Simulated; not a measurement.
# LiSi2S4: a trial structure relaxed, part 2 of 3

Where does this trial cell of LiSi2S4 go when cell and atoms are let free?

DFT PBE, scalar-relativistic, plane waves, PAW.

## Step 3: Rough relaxation on the coarse mesh

Contents of input.yaml:

```yaml
crystal:
  lattice:
    - [6.11022233, 0.0, 0.0]
    - [0.0, 6.11022233, 0.0]
    - [0.0, 0.0, 2.2]
  atoms:
    - { symbol: Li, position: [0.5, 0.5, 0.5] }
    - { symbol: Si, position: [0.0, 0.5, 0.0] }
    - { symbol: Si, position: [0.5, 0.0, 0.0] }
    - { symbol: S, position: [0.75, 0.75, 0.0] }
    - { symbol: S, position: [0.25, 0.25, 0.0] }
    - { symbol: S, position: [0.25, 0.75, 0.0] }
    - { symbol: S, position: [0.75, 0.25, 0.0] }
basis:
  ecutwfc: 420
kpoints:
  mp_grid: { grid: [4, 4, 8] }
hamiltonian:
  xc: pbe
scf:
  occupations: { method: gaussian, width: 0.1 }
  lower_state_search: "off"
output:
  forces: true
  stress: true
  eigenvalues: true
relax:
  adjacent_minimum: "off"
  f_tol: 0.04
  max_steps: 70
  cell: { stress_tol: 0.4 }
```

Run with:

```bash
dft run input.yaml --threads 1 --pin off --max-ram 2048MiB --backend cpu --events-out ev --progress --plain --runs-dir out
```

Standard output:

```text
Warning: RAYON_NUM_THREADS=1 ignored (pool sized by the plan → 1); use --threads N
Engine: dft, aarch64-unknown-linux-gnu
Pseudopotentials: kind: paw
Pseudopotential: Li, paw, valence charge 3, recommended cutoff 420 eV (normal), Li.paw
Pseudopotential: Si, paw, valence charge 4, recommended cutoff 420 eV (normal), Si.paw
Pseudopotential: S, paw, valence charge 6, recommended cutoff 420 eV (normal), S.paw
Functional definition: PBE
  parameter kappa = 0.804
  parameter beta = 0.06672455060314922
  exchange = pbe_x(kappa = kappa, mu = beta*pi^2/3)
  correlation = pbe_c(beta = beta)
Crystal: 7 atoms, lattice volume = 82.137 Å³
Basis set: ecut = 420 eV, 1603 PW (Γ), exchange–correlation on 90×90×30 points (8 copies of the dense FFT grid, shifted against one another)
Bands: 25, of which v1, the nominal top of the filled ones, is band 18 counted from 1 (17 counted from 0)
Symmetry: 16 space group operations
Space group: P4/mmm (ITA 123), of the structure as read, at distance tolerance 4.3e-5 Å
k-points: 30 of 128
Non-local potential: Li, projectors of the file, l = 0: 3, l = 1: 2, l = 2: 1
Non-local potential: Si, projectors of the file, l = 0: 2, l = 1: 2, l = 2: 2
Non-local potential: S, projectors of the file, l = 0: 2, l = 1: 2, l = 2: 2
PAW form: soft (Blöchl's): semilocal exchange-correlation on the pseudo side does not see the compensation charge
PAW one-centre angular grid: Li, 110 points (default); XC on 64 Gauss nodes
PAW one-centre angular grid: Si, 110 points (default); XC on 64 Gauss nodes
PAW one-centre angular grid: S, 110 points (default); XC on 64 Gauss nodes
Initial density: superposition of atomic densities (neutral atoms: chi_scale 0, normalization atom), corrected by the library's trained network
Initial wavefunctions: pseudopotential atomic-orbital guess
Functional: x = pbe(κ = 0.804, μ = 0.2195149727645171), c = pbe(β = 0.06672455060314922)
SCF iter   1: F=—  HF=-5081.463858 eV  |F-HF|=—  |Δ(HF+E_count)|=         —  Δρ=5.74e-3  dr2=2.42e-2  ethr=1.77e-3  ⟨swp⟩=8.4  Hψ=4535  notcnv=0  defer=6
preconditioner: auto → Kerker (q_TF=auto, 2.367 Å⁻¹)  [metal: Δε(μ)=0.043 eV  Ē_g=11.840 eV  σ=0.100 eV  W_gap=0.24  n_scr=20 (ndim 8)  ℏωp=23.5 eV  f_vac=0.006  D(μ)=1.46/eV (n_scr^D=8)]
SCF iter   2: F=—  HF=-5081.453843 eV  |F-HF|=—  |Δ(HF+E_count)|=   1.00e-2  Δρ=3.06e-3  dr2=5.78e-3  ethr=6.92e-5  ⟨swp⟩=2.3  Hψ=1199  notcnv=0  defer=11
SCF iter   3: F=—  HF=-5081.454999 eV  |F-HF|=—  |Δ(HF+E_count)|=   1.16e-3  Δρ=5.38e-4  dr2=2.23e-4  ethr=1.65e-5  ⟨swp⟩=2.6  Hψ=1187  notcnv=0  defer=11
SCF iter   4: F=—  HF=-5081.455087 eV  |F-HF|=—  |Δ(HF+E_count)|=   8.79e-5  Δρ=1.05e-4  dr2=1.47e-5  ethr=6.37e-7  ⟨swp⟩=2.4  Hψ=1147  notcnv=0  defer=11
SCF iter   5: F=—  HF=-5081.455290 eV  |F-HF|=—  |Δ(HF+E_count)|=   2.03e-4  Δρ=2.18e-5  dr2=1.11e-6  ethr=4.19e-8  ⟨swp⟩=2.4  Hψ=1142  notcnv=0  defer=11
SCF iter   6: F=-5081.455290 eV  HF=-5081.455290 eV  |F-HF|=7.47e-9  |Δ(HF+E_count)|=   2.06e-8  Δρ=5.76e-6  dr2=5.58e-8  ethr=2.86e-10  ⟨swp⟩=10.5  Hψ=4114  notcnv=0
SCF 1 converged in 6 iterations: F = -5081.455290 eV  dr2 = 5.58e-8
relax step   1: F+E_penalty+E_count = -5081.45529030 eV  Δ(F+E_penalty+E_count) = +0.000e0 eV  max|allowed force component| = 2.680e-1 eV/Å  Δτ_max = 0.0000 Å  P = +60.625 GPa  Ω = 82.137 Å³  (6 SCF iters, dr2 threshold 1.00e-7 eV, accepted)
Crystal: 7 atoms, lattice volume = 94.704 Å³
Basis set: ecut = 420 eV, 1851 PW (Γ), exchange–correlation on 90×90×30 points (8 copies of the dense FFT grid, shifted against one another)
Initial density: handed on by an earlier stage of this run
Initial wavefunctions: those handed on with the density
iter 1 solved again at ethr=1.40e-3 eV; its pass at ethr=3.10e-3 eV (dr2=4.91e-1 eV) is discarded
SCF iter   1: F=—  HF=-5084.892237 eV  |F-HF|=—  |Δ(HF+E_count)|=         —  Δρ=1.31e-2  dr2=4.99e-1  ethr=1.40e-3  ⟨swp⟩=1.3  Hψ=4397  notcnv=0
preconditioner: auto → Resta (q_TF=auto, 2.311 Å⁻¹)  ε∞=4.9  [insulator: Δε(μ)=0.279 eV  Ē_g=11.062 eV  σ=0.100 eV  W_gap=0.81  n_scr=20 (ndim 8)  ℏωp=21.9 eV  f_vac=0.021  D(μ)=0.39/eV (n_scr^D=0)  ε∞_Penn≈4.9]
SCF iter   2: F=—  HF=-5084.775866 eV  |F-HF|=—  |Δ(HF+E_count)|=   1.16e-1  Δρ=6.35e-3  dr2=9.75e-2  ethr=1.40e-3  ⟨swp⟩=2.7  Hψ=1218  notcnv=0
preconditioner: auto → LDOS  [insulator: Δε(μ)=0.121 eV  Ē_g=11.046 eV  σ=0.100 eV  W_gap=0.55  n_scr=20 (ndim 8)  ℏωp=21.9 eV  f_vac=0.021  D(μ)=0.59/eV (n_scr^D=4)  ε∞_Penn≈4.9  β→1.0]
SCF iter   3: F=—  HF=-5084.757831 eV  |F-HF|=—  |Δ(HF+E_count)|=   1.80e-2  Δρ=2.62e-3  dr2=2.66e-2  ethr=2.79e-4  ⟨swp⟩=2.3  Hψ=1383  notcnv=0  defer=7
SCF iter   4: F=—  HF=-5084.751532 eV  |F-HF|=—  |Δ(HF+E_count)|=   6.30e-3  Δρ=7.68e-4  dr2=9.19e-4  ethr=7.60e-5  ⟨swp⟩=2.0  Hψ=1174  notcnv=0  defer=9
SCF iter   5: F=—  HF=-5084.751416 eV  |F-HF|=—  |Δ(HF+E_count)|=   1.16e-4  Δρ=1.12e-4  dr2=1.68e-5  ethr=2.63e-6  ⟨swp⟩=2.0  Hψ=1056  notcnv=0  defer=9
SCF iter   6: F=—  HF=-5084.751367 eV  |F-HF|=—  |Δ(HF+E_count)|=   4.91e-5  Δρ=2.09e-5  dr2=5.13e-7  ethr=2.00e-9  ⟨swp⟩=9.0  Hψ=4606  notcnv=0
SCF iter   7: F=-5084.751367 eV  HF=-5084.751367 eV  |F-HF|=8.87e-10  |Δ(HF+E_count)|=   1.20e-8  Δρ=3.24e-6  dr2=1.01e-8  ethr=1.47e-9  ⟨swp⟩=3.5  Hψ=3006  notcnv=0
the search or the solves at the SCF's close seem to have found levels that the self-consistency loop had missed (the run counts 4). By its estimate they hold under 1e-12 electrons; where the run keeps them, the occupations were computed again with them
SCF 2 converged in 7 iterations: F = -5084.751367 eV  dr2 = 1.01e-8
relax step   2: F+E_penalty+E_count = -5084.75136688 eV  Δ(F+E_penalty+E_count) = -3.296e0 eV  max|allowed force component| = 1.214e-1 eV/Å  Δτ_max = 0.0156 Å  P = +27.209 GPa  Ω = 94.704 Å³  energy of the carried Pulay correction = -1.924e-3 eV  (7 SCF iters, dr2 threshold 7.00e-7 eV, accepted)
Crystal: 7 atoms, lattice volume = 108.134 Å³
Basis set: ecut = 420 eV, 2097 PW (Γ), exchange–correlation on 90×90×30 points (8 copies of the dense FFT grid, shifted against one another)
iter 1 solved again at ethr=9.19e-4 eV; its pass at ethr=3.10e-3 eV (dr2=3.22e-1 eV) is discarded
SCF iter   1: F=—  HF=-5086.231784 eV  |F-HF|=—  |Δ(HF+E_count)|=         —  Δρ=9.72e-3  dr2=3.29e-1  ethr=9.19e-4  ⟨swp⟩=1.4  Hψ=4341  notcnv=0
preconditioner: auto → LDOS  [metal: Δε(μ)=0.077 eV  Ē_g=10.323 eV  σ=0.100 eV  W_gap=0.40  n_scr=20 (ndim 8)  ℏωp=20.5 eV  f_vac=0.029  D(μ)=0.63/eV (n_scr^D=4)  β→1.0]
SCF iter   2: F=—  HF=-5086.409722 eV  |F-HF|=—  |Δ(HF+E_count)|=   1.78e-1  Δρ=1.45e-2  dr2=1.08e0  ethr=9.19e-4  ⟨swp⟩=3.9  Hψ=1853  notcnv=0  defer=1  recentre
SCF iter   3: F=—  HF=-5086.153143 eV  |F-HF|=—  |Δ(HF+E_count)|=   2.57e-1  Δρ=2.90e-3  dr2=3.09e-2  ethr=9.19e-4  ⟨swp⟩=2.9  Hψ=1575  notcnv=0  defer=68
SCF iter   4: F=—  HF=-5086.146309 eV  |F-HF|=—  |Δ(HF+E_count)|=   6.83e-3  Δρ=4.22e-4  dr2=1.29e-4  ethr=8.83e-5  ⟨swp⟩=2.0  Hψ=1041  notcnv=0  defer=68
SCF iter   5: F=—  HF=-5086.146401 eV  |F-HF|=—  |Δ(HF+E_count)|=   9.19e-5  Δρ=4.89e-5  dr2=3.18e-6  ethr=3.67e-7  ⟨swp⟩=2.1  Hψ=1245  notcnv=0  defer=68
SCF iter   6: F=-5086.146402 eV  HF=-5086.146402 eV  |F-HF|=4.32e-8  |Δ(HF+E_count)|=   7.58e-7  Δρ=1.13e-5  dr2=1.03e-7  ethr=2.00e-9  ⟨swp⟩=11.2  Hψ=4102  notcnv=0
SCF 3 converged in 6 iterations: F = -5086.146402 eV  dr2 = 1.03e-7
relax step   3: F+E_penalty+E_count = -5086.14640184 eV  Δ(F+E_penalty+E_count) = -1.395e0 eV  max|allowed force component| = 2.039e-2 eV/Å  Δτ_max = 0.0173 Å  P = +8.164 GPa  Ω = 108.134 Å³  energy of the carried Pulay correction = -3.702e-3 eV  (6 SCF iters, dr2 threshold 7.00e-7 eV, accepted)
Crystal: 7 atoms, lattice volume = 122.684 Å³
Basis set: ecut = 420 eV, 2413 PW (Γ), exchange–correlation on 90×90×30 points (8 copies of the dense FFT grid, shifted against one another)
iter 1 solved again at ethr=6.71e-4 eV; its pass at ethr=3.10e-3 eV (dr2=2.35e-1 eV) is discarded
SCF iter   1: F=—  HF=-5086.388601 eV  |F-HF|=—  |Δ(HF+E_count)|=         —  Δρ=8.15e-3  dr2=2.40e-1  ethr=6.71e-4  ⟨swp⟩=1.2  Hψ=4365  notcnv=0
preconditioner: auto → LDOS  [insulator: Δε(μ)=0.167 eV  Ē_g=9.656 eV  σ=0.100 eV  W_gap=0.52  n_scr=20 (ndim 8)  ℏωp=19.3 eV  f_vac=0.044  D(μ)=0.58/eV (n_scr^D=4)  ε∞_Penn≈5.0  β→1.0]
SCF iter   2: F=—  HF=-5086.504297 eV  |F-HF|=—  |Δ(HF+E_count)|=   1.16e-1  Δρ=1.16e-2  dr2=7.07e-1  ethr=6.71e-4  ⟨swp⟩=3.9  Hψ=1927  notcnv=0  recentre
SCF iter   3: F=—  HF=-5086.329779 eV  |F-HF|=—  |Δ(HF+E_count)|=   1.75e-1  Δρ=2.26e-3  dr2=1.82e-2  ethr=6.71e-4  ⟨swp⟩=2.7  Hψ=1535  notcnv=0  defer=64
SCF iter   4: F=—  HF=-5086.326109 eV  |F-HF|=—  |Δ(HF+E_count)|=   3.67e-3  Δρ=3.33e-4  dr2=1.69e-4  ethr=5.19e-5  ⟨swp⟩=2.0  Hψ=1023  notcnv=0  defer=64
SCF iter   5: F=—  HF=-5086.326756 eV  |F-HF|=—  |Δ(HF+E_count)|=   6.47e-4  Δρ=7.22e-5  dr2=9.47e-6  ethr=4.84e-7  ⟨swp⟩=2.0  Hψ=1246  notcnv=0  defer=64
SCF iter   6: F=-5086.326758 eV  HF=-5086.326758 eV  |F-HF|=1.56e-7  |Δ(HF+E_count)|=   2.03e-6  Δρ=1.45e-5  dr2=1.72e-7  ethr=2.00e-9  ⟨swp⟩=9.5  Hψ=4221  notcnv=0
SCF 4 converged in 6 iterations: F = -5086.326758 eV  dr2 = 1.72e-7
relax step   4: F+E_penalty+E_count = -5086.32675831 eV  Δ(F+E_penalty+E_count) = -1.804e-1 eV  max|allowed force component| = 3.685e-2 eV/Å  Δτ_max = 0.0523 Å  P = -2.679 GPa  Ω = 122.684 Å³  energy of the carried Pulay correction = -5.371e-3 eV  (6 SCF iters, dr2 threshold 7.00e-7 eV, accepted)
Crystal: 7 atoms, lattice volume = 117.869 Å³
Basis set: ecut = 420 eV, 2309 PW (Γ), exchange–correlation on 90×90×30 points (8 copies of the dense FFT grid, shifted against one another)
iter 1 solved again at ethr=6.20e-5 eV; its pass at ethr=3.10e-3 eV (dr2=2.17e-2 eV) is discarded
SCF iter   1: F=—  HF=-5086.377540 eV  |F-HF|=—  |Δ(HF+E_count)|=         —  Δρ=3.16e-3  dr2=2.24e-2  ethr=6.20e-5  ⟨swp⟩=1.5  Hψ=4247  notcnv=0
preconditioner: auto → LDOS  [metal: Δε(μ)=0.013 eV  Ē_g=9.821 eV  σ=0.100 eV  W_gap=0.08  n_scr=20 (ndim 8)  ℏωp=19.6 eV  f_vac=0.026  D(μ)=0.71/eV (n_scr^D=4)  β→1.0]
SCF iter   2: F=—  HF=-5086.387537 eV  |F-HF|=—  |Δ(HF+E_count)|=   1.00e-2  Δρ=3.59e-3  dr2=6.25e-2  ethr=6.20e-5  ⟨swp⟩=2.9  Hψ=1732  notcnv=0  recentre
SCF iter   3: F=—  HF=-5086.372341 eV  |F-HF|=—  |Δ(HF+E_count)|=   1.52e-2  Δρ=9.38e-4  dr2=2.29e-3  ethr=6.20e-5  ⟨swp⟩=2.0  Hψ=1280  notcnv=0
SCF iter   4: F=—  HF=-5086.371858 eV  |F-HF|=—  |Δ(HF+E_count)|=   4.84e-4  Δρ=1.66e-4  dr2=3.09e-5  ethr=6.55e-6  ⟨swp⟩=2.1  Hψ=1110  notcnv=0
SCF iter   5: F=—  HF=-5086.372367 eV  |F-HF|=—  |Δ(HF+E_count)|=   5.09e-4  Δρ=3.03e-5  dr2=9.89e-7  ethr=8.83e-8  ⟨swp⟩=2.0  Hψ=1148  notcnv=0
SCF iter   6: F=-5086.372368 eV  HF=-5086.372368 eV  |F-HF|=8.92e-9  |Δ(HF+E_count)|=   3.14e-7  Δρ=5.43e-6  dr2=2.06e-8  ethr=2.00e-9  ⟨swp⟩=6.2  Hψ=3280  notcnv=0
SCF 5 converged in 6 iterations: F = -5086.372368 eV  dr2 = 2.06e-8
relax step   5: F+E_penalty+E_count = -5086.37236753 eV  Δ(F+E_penalty+E_count) = -4.561e-2 eV  max|allowed force component| = 2.248e-2 eV/Å  Δτ_max = 0.0345 Å  P = -0.080 GPa  Ω = 117.869 Å³  energy of the carried Pulay correction = -4.845e-3 eV  (6 SCF iters, dr2 threshold 7.00e-7 eV, accepted)
Basis set: ecut = 420 eV, 2309 PW (Γ), exchange–correlation on 96×96×36 points (8 copies of the dense FFT grid, shifted against one another)
Initial wavefunctions: pseudopotential atomic-orbital guess (no wavefunctions were taken with the density)
iter 1 solved again at ethr=2.53e-7 eV; its pass at ethr=3.10e-3 eV (dr2=8.87e-5 eV) is discarded
SCF iter   1: F=—  HF=-5086.398902 eV  |F-HF|=—  |Δ(HF+E_count)|=         —  Δρ=5.85e-4  dr2=3.18e-5  ethr=2.53e-7  ⟨swp⟩=3.1  Hψ=6154  notcnv=0
preconditioner: auto → LDOS  [metal: Δε(μ)=0.114 eV  Ē_g=9.825 eV  σ=0.100 eV  W_gap=0.45  n_scr=20 (ndim 8)  ℏωp=19.6 eV  f_vac=0.028  D(μ)=0.64/eV (n_scr^D=4)  β→1.0]
SCF iter   2: F=—  HF=-5086.400883 eV  |F-HF|=—  |Δ(HF+E_count)|=   1.98e-3  Δρ=5.45e-5  dr2=1.56e-5  ethr=9.10e-8  ⟨swp⟩=2.0  Hψ=1274  notcnv=0
SCF iter   3: F=—  HF=-5086.400879 eV  |F-HF|=—  |Δ(HF+E_count)|=   3.14e-6  Δρ=6.04e-5  dr2=1.84e-5  ethr=4.47e-8  ⟨swp⟩=2.0  Hψ=1114  notcnv=0
SCF iter   4: F=—  HF=-5086.400877 eV  |F-HF|=—  |Δ(HF+E_count)|=   2.76e-6  Δρ=1.70e-5  dr2=1.28e-6  ethr=4.47e-8  ⟨swp⟩=2.1  Hψ=1048  notcnv=0
SCF iter   5: F=—  HF=-5086.400878 eV  |F-HF|=—  |Δ(HF+E_count)|=   1.83e-6  Δρ=2.97e-6  dr2=4.36e-8  ethr=3.67e-9  ⟨swp⟩=2.1  Hψ=1083  notcnv=0
SCF iter   6: F=-5086.400878 eV  HF=-5086.400878 eV  |F-HF|=5.28e-11  |Δ(HF+E_count)|=   6.89e-9  Δρ=5.55e-7  dr2=3.71e-10  ethr=1.28e-11  ⟨swp⟩=4.0  Hψ=3239  notcnv=0
SCF 6 converged in 6 iterations: F = -5086.400878 eV  dr2 = 3.71e-10
relax step   6: F+E_penalty+E_count = -5086.40087847 eV  Δ(F+E_penalty+E_count) = -2.851e-2 eV  max|allowed force component| = 2.265e-2 eV/Å  Δτ_max = 0.0000 Å  P = +0.197 GPa  Ω = 117.869 Å³  stress off target by 2.21e-1 GPa  SCF on the basis re-selected at this cell (its energy is not comparable with the rows above)  (6 SCF iters)
basis re-selected at this cell: Δ(F+E_penalty+E_count) = -2.851e-2 eV, ΔP = +0.278 GPa vs the last step (what re-selecting the basis moved, of the pressure what is left beyond the Pulay correction that the steps carried, after the strain that the cell walked since its last selection, with what the two solves' SCF thresholds leave and, on support functions, any second-order correction that the steps lacked; it is no measure of the basis error at this ecutwfc). The dense FFT grid was sized anew with the basis: this SCF ran on 48×48×18 points, the steps before it on 45×45×15, so part of this shift can come from that change (see relax.cell in the input reference). This SCF's stress stands 2.21e-1 GPa from its target on what of the cell is left free (relax.cell.stress_tol is 4.00e-1 GPa) and its largest allowed force component is 2.27e-2 eV/Å (relax.f_tol is 4.00e-2 eV/Å): within both
SCF converged after 6 iterations
Free energy (F): -5086.400878 eV
Harris-Foulkes:  -5086.400878 eV  (|F-HF|=5.28e-11)
Internal energy: -5086.397707 eV  (E = F + TS)
E sigma→0 (E₀):  -5086.399293 eV
Entropy (-TS):   -0.003171 eV (-0.453 meV/atom)
Fermi energy:    7.330221 eV
--- Per-component energies (eV) ---
  E_band       = -50.371292
  E_kinetic    = 530.558031
  E_local      = -617.172076  (includes V_loc(G=0)·N_el)
  E_nonlocal   = 131.621175
  E_hartree    = 200.254201
  E_xc         = -511.075498
  E_vxc        = -459.356191  (∫ρ·V_xc dr)
  E_paw        = -3446.434569  (= ΣΔE_a)
  E_vpaw       = -36.530526  (= ΣTr[D̂ρ^β])
  E_aug_tail   = 0.000034  (compensation charges beyond the density's cutoff)
  E_ewald      = -1374.149004
  E_smearing   = -0.003171  (= −TS)
  E_closure    = -0.000000  (closes the sum)
  Σ components = -5086.400878   (vs F -5086.400878, Δ=0.00e0)
--- Forces (eV/Å), atoms counted from 1 ---
  atom   1  Li    -0.00000000     0.00000000     0.00000000
  atom   2  Si    -0.00000000     0.00000000     0.00000000
  atom   3  Si     0.00000000     0.00000000     0.00000000
  atom   4  S     -0.02265092    -0.02265092     0.00000000
  atom   5  S      0.02265092     0.02265092     0.00000000
  atom   6  S      0.02265092    -0.02265092     0.00000000
  atom   7  S     -0.02265092     0.02265092     0.00000000
  max |Σ_I F_I| component: 6.94e-18 eV/Å
--- Stress (GPa, compression-positive) ---
        0.220511      -0.000000       0.000000
       -0.000000       0.220511       0.000000
        0.000000       0.000000       0.150445
  P = ⅓ Tr σ = 0.1972 GPa (1.972 kbar)
--- Band table (eV; the first three rows and the last of 30) ---
  k-point 0: bands = ["-38.9108", "-8.6158", "-7.5733", "-7.5733", "-6.8495", "-4.1613", "-0.3565", "0.0567", "0.0567", "1.6517", "3.6873", "4.1331", "4.1331", "5.4318", "6.9540", "7.1778", "7.1778", "10.6529", "10.8454", "10.9823", "11.3919", "11.3919", "11.6741", "12.9559", "12.9559"]
  k-point 1: bands = ["-38.9030", "-8.2904", "-7.2533", "-7.2533", "-6.5320", "-3.8162", "-0.0087", "0.3553", "0.3553", "1.9385", "3.9399", "4.4106", "4.4106", "5.6875", "7.0540", "7.4452", "7.4452", "8.3152", "9.1186", "9.1186", "9.4155", "10.9624", "11.0802", "13.2771", "13.2771"]
  k-point 2: bands = ["-38.8841", "-7.3439", "-6.3242", "-6.3242", "-5.6102", "-2.8003", "1.0082", "1.2065", "1.2065", "2.7526", "4.5402", "4.6364", "5.1605", "5.1605", "5.3768", "5.3768", "5.8782", "6.4005", "6.7016", "8.5213", "8.5213", "11.1153", "11.1889", "12.1136", "12.2039"]
  k-point 29: bands = ["-38.8573", "-4.2916", "-4.2916", "-4.2231", "-3.9001", "0.1823", "0.1823", "0.5451", "0.7911", "2.0684", "2.0684", "3.1269", "3.5765", "4.2421", "4.2421", "5.4131", "6.0944", "6.0944", "6.3577", "9.6188", "9.6188", "9.9948", "10.5420", "10.8445", "11.8002"]
--- Relaxed structure (5 steps of the walk, 5 accepted, 1 SCFs on fresh bases) ---
  F+E_penalty+E_count = -5086.40087847 eV   max|allowed force component| = 2.265e-2 eV/Å   (the final SCF, on the basis selected at the relaxed cell)
  cell:  # Å, volume = 117.8692 Å³
    - [6.900320657239444, -2.165751297999327e-33, 0.0]
    - [-2.165751297999327e-33, 6.900320657239444, 0.0]
    - [0.0, 0.0, 2.475492798927331]
  atoms:
    - { symbol: Li, position: [0.5, 0.5, 0.49999999999999994] }
    - { symbol: Si, position: [-1.2167362791785218e-19, 0.5, 0.0] }
    - { symbol: Si, position: [0.5, 4.055787597261754e-20, 0.0] }
    - { symbol: S, position: [0.7441314499668191, 0.7441314499668191, 0.0] }
    - { symbol: S, position: [0.255868550033181, 0.255868550033181, 0.0] }
    - { symbol: S, position: [0.255868550033181, 0.7441314499668191, 0.0] }
    - { symbol: S, position: [0.7441314499668191, 0.255868550033181, 0.0] }
```

Run time: 35 s. Hardware: 1 thread of Arm Neoverse V1, shared host; peak memory 0.41 GiB.

Relaxation path:

```csv
step,E - E(step 1) (eV/cell),largest force component (eV/Å),pressure (GPa),volume (Å³)
1,0.0000,0.2680,60.63,82.14
2,-3.2961,0.1214,27.21,94.70
3,-4.6911,0.0204,8.16,108.13
4,-4.8715,0.0369,-2.68,122.68
5,-4.9171,0.0225,-0.08,117.87
6,-4.9456,0.0227,0.20,117.87
```

Step 1 is the start. Step 6 repeats the geometry before it on a plane-wave basis chosen anew for that cell, so its energy need not be comparable with the rows above.

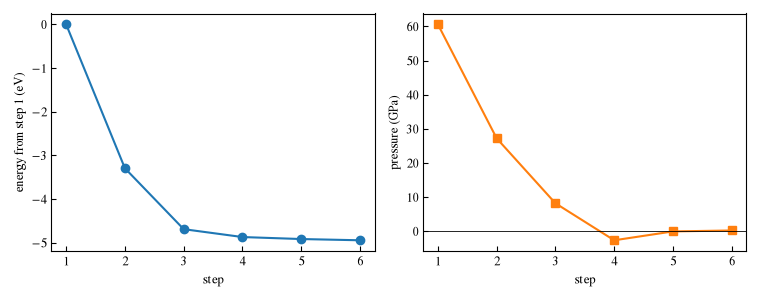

Energy and pressure along the relaxation.

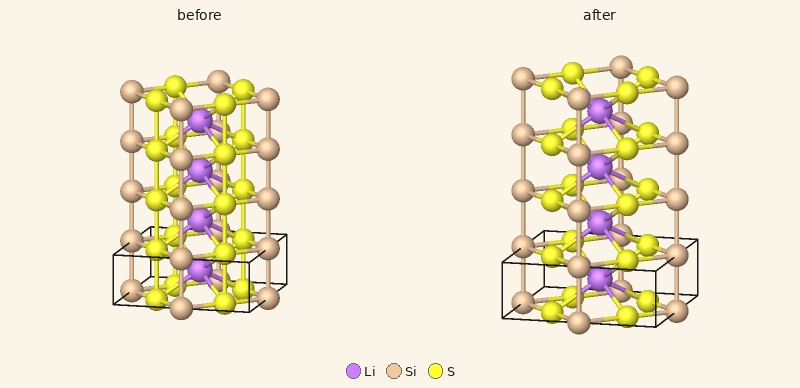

The structure before (left) and after (right) the relaxation, drawn at the same scale.

|  | before | after | change |
| --- | --- | --- | --- |
| a (Å) | 6.110 | 6.900 | +12.9 % |
| b (Å) | 6.110 | 6.900 | +12.9 % |
| c (Å) | 2.200 | 2.475 | +12.5 % |
| volume (Å³/atom) | 11.73 | 16.84 | +43.5 % |
| shortest distance (Å) | 2.160 | 2.440 | +13.0 % |
| space group (0.01 Å) | P4/mmm | P4/mmm | same |

The run keeps the 16 symmetry operations of the start, so it could not have lowered the symmetry.

(Continued in part 3 of 3.)
